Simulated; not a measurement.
# CH2+ (doublet): one geometry, many settings at scale of all distances = 1.000

What do other methods and options give for CH2+ (doublet) at this geometry, and how long do they take?

Method: the settings change from run to run; program: unnamed code, Gaussian basis.

12 further runs of the same task are left out: 9 that didn't finish, 3 set aside as unsound or not needed.

### Step 1. What is computed

The geometry derives from a PBE0/def2-TZVP stationary point (not a proven minimum). All distances are scaled together.

3 atoms, charge 1, spin multiplicity 2.

Atoms are counted from 1 here; the program's logs count them from 0.

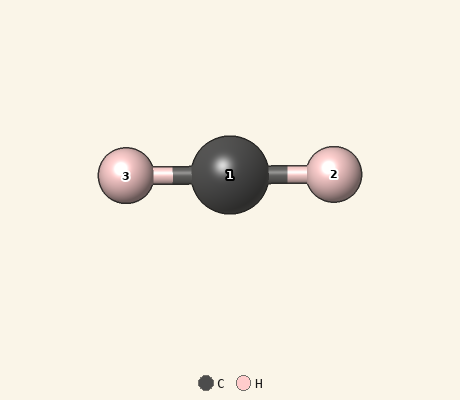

The structure; carbon dark grey, hydrogen pink; atoms are numbered from 1 in the order of the file.

As a file:

| atom | x (Å) | y (Å) | z (Å) |
| --- | --- | --- | --- |
| C1 | 0.0000 | 0.0000 | 0.0000 |
| H2 | 0.0000 | 0.0000 | -1.0935 |
| H3 | 0.0000 | 0.0000 | 1.0935 |

### Step 2. CISD/cc-pVTZ

The input, in.yaml:

```yaml
crystal:
  periodic: [false, false, false]
  atoms:
    - {symbol: C, position_ang: [0.000000, 0.000000, 0.000000]}
    - {symbol: H, position_ang: [0.000000, 0.000000, -1.093537]}
    - {symbol: H, position_ang: [0.000000, 0.000000, 1.093537]}
basis:
  gaussian: {orbitals: cc-pVTZ, point_charges: [{charge: 0.50, position_ang: [4.894, 0.018, 0.972]}]}
total_charge: 1
magnetization: {spin_polarized: false, initial_magnetization: 1}
correlation: {active_space: {ras: {orbitals: [2, 1, 54], electrons: 5, max_holes: 2, max_particles: 2}, fixed_orbitals: true}}
```

On the command line:

```bash
$ dft run in.yaml --threads 1 --pin off --events-out ev --progress --plain --max-ram 2393MiB
```

The log of the run:

```text
Functional definition: HF
  name "HF"
  cite "Fock, Z. Phys. 61, 126 (1930) doi:10.1007/BF01340294"
  parent pbe
  exchange = exact_x
  correlation = 0
326 factors; integrals over basis functions are off by at most 9.0e-4 eV
mean field evaluation 1: about -1047.7951 eV, gradient 1.1e1 eV
mean field evaluation 2: about -1047.7954 eV, gradient 1.1e1 eV
mean field evaluation 4: about -1048.1255 eV, gradient 4.5e-1 eV
mean field evaluation 8: about -1048.1261 eV, gradient 9.7e-5 eV
mean field evaluation 16: about -1048.1239 eV, gradient 1.9e-1 eV
mean field evaluation 32: about -1048.0961 eV, gradient 3.1e-1 eV
mean field -1048.12611437 eV, -38.5179242577 hartree, gradient 4.7e-8 eV, S^2 0.750000; 5 other end points of the search recorded, 0 dependent functions left out
reference -1048.12611437 eV, -38.5179242577 hartree; 4, 3 occupied and 54, 55 virtual orbitals, 326 factors
state -1051.38351912 eV, -38.6376316742 hartree
Total energy: -1051.38351912 eV, -38.6376316742 hartree
```

Run time: 2.6 s. Hardware: 1 thread of Arm Neoverse N1, shared host.

From the report: 32,511 determinants.

### Step 3. HF/def2-mTZVP

The input, in.yaml:

```yaml
crystal:
  periodic: [false, false, false]
  atoms:
    - {symbol: C, position_ang: [0.000000, 0.000000, 0.000000]}
    - {symbol: H, position_ang: [0.000000, 0.000000, -1.093537]}
    - {symbol: H, position_ang: [0.000000, 0.000000, 1.093537]}
basis:
  gaussian: {orbitals: def2-mTZVP}
total_charge: 1
magnetization: {spin_polarized: false, initial_magnetization: 1}
hamiltonian: {xc: hf}
output: {orbitals: {seedname: orbitals}}
```

The command is unchanged.

The log of the run:

```text
Functional definition: HF
  name "HF"
  cite "Fock, Z. Phys. 61, 126 (1930) doi:10.1007/BF01340294"
  parent pbe
  exchange = exact_x
  correlation = 0
247 factors; integrals over basis functions are off by at most 1.2e-3 eV
mean field evaluation 1: about -1049.0232 eV, gradient 1.0e1 eV
mean field evaluation 2: about -1049.0199 eV, gradient 1.0e1 eV
mean field evaluation 4: about -1049.3653 eV, gradient 4.5e-1 eV
mean field evaluation 8: about -1049.3657 eV, gradient 2.1e-4 eV
mean field -1049.36566486 eV, -38.5634768979 hartree, gradient 4.5e-6 eV, S^2 0.750000; 0 other end points of the search recorded, 0 dependent functions left out
reference -1049.36566486 eV, -38.5634768979 hartree; 4, 3 occupied and 21, 22 virtual orbitals, 247 factors
Total energy: -1049.36566486 eV, -38.5634768979 hartree
```

Wall time 0.15 s (1 thread of Arm Neoverse N1, shared host).

### Step 4. FCI/def2-SVP

in.yaml, as its differences from that of step 3:

```diff
@@ -7,6 +7,7 @@
 basis:
-  gaussian: {orbitals: def2-mTZVP}
+  gaussian: {orbitals: def2-SVP}
 total_charge: 1
 magnetization: {spin_polarized: false, initial_magnetization: 1}
-hamiltonian: {xc: hf}
-output: {orbitals: {seedname: orbitals}}
+correlation: {method: fci, electrons: outside_noble_gas}
+accuracy: high
+scf: {lower_state_search: light}
```

The command is unchanged.

The log of the run:

```text
Functional definition: HF
  name "HF"
  cite "Fock, Z. Phys. 61, 126 (1930) doi:10.1007/BF01340294"
  parent pbe
  exchange = exact_x
  correlation = 0
444 factors; integrals over basis functions are off by at most 2.1e-9 eV
mean field evaluation 1: about -1048.0291 eV, gradient 8.6e0 eV
mean field evaluation 2: about -1048.0289 eV, gradient 8.6e0 eV
mean field evaluation 4: about -1048.2999 eV, gradient 2.2e-1 eV
mean field evaluation 8: about -1048.3001 eV, gradient 2.0e-4 eV
mean field evaluation 16: about -1048.3001 eV, gradient 2.4e-2 eV
mean field -1048.30005642 eV, -38.5243165103 hartree, gradient 6.3e-9 eV, S^2 0.750000; 2 other end points of the search recorded, 0 dependent functions left out
mean field evaluation 32: about -1048.4321 eV, gradient 1.0e-4 eV
1 core orbitals not correlated: weight in the atoms' cores, before any rotation towards them, 1.000 or more for the frozen orbitals, at most 0.000 for the correlated occupied ones
reference -1048.30005642 eV, -38.5243165103 hartree; 3, 2 occupied and 20, 21 virtual orbitals, 444 factors
state -1051.12313057 eV, -38.6280625716 hartree
Total energy: -1051.12313057 eV, -38.6280625716 hartree
```

Run time: 2.4 s. Hardware: 1 thread of Arm Neoverse N1, shared host.

From the report: 55,963 determinants, symmetry B3u.

### Step 5. The runs in one table

| level | correlated | functions | energy (eV) | time |
| --- | --- | --- | --- | --- |
| CISD/cc-pVTZ (beside a point charge) | outside noble gas | 58 | -1051.3835 | 2.6 s |
| HF/def2-mTZVP |  | 25 | -1049.3657 | 0.15 s |
| FCI/def2-SVP | outside noble gas | 24 | -1051.1231 | 2.4 s |

### Step 6. What came out

| quantity | value |
| --- | --- |
| runs | 3 |
| quickest | HF/def2-mTZVP, 0.15 s |
| slowest | CISD/cc-pVTZ (beside a point charge), 2.6 s |

In words: Total energies in different bases, with other cores or another treatment of relativity can't be set against each other. CISD/cc-pVTZ (beside a point charge) took 17 times as long as HF/def2-mTZVP; the jobs differ in more than the method.
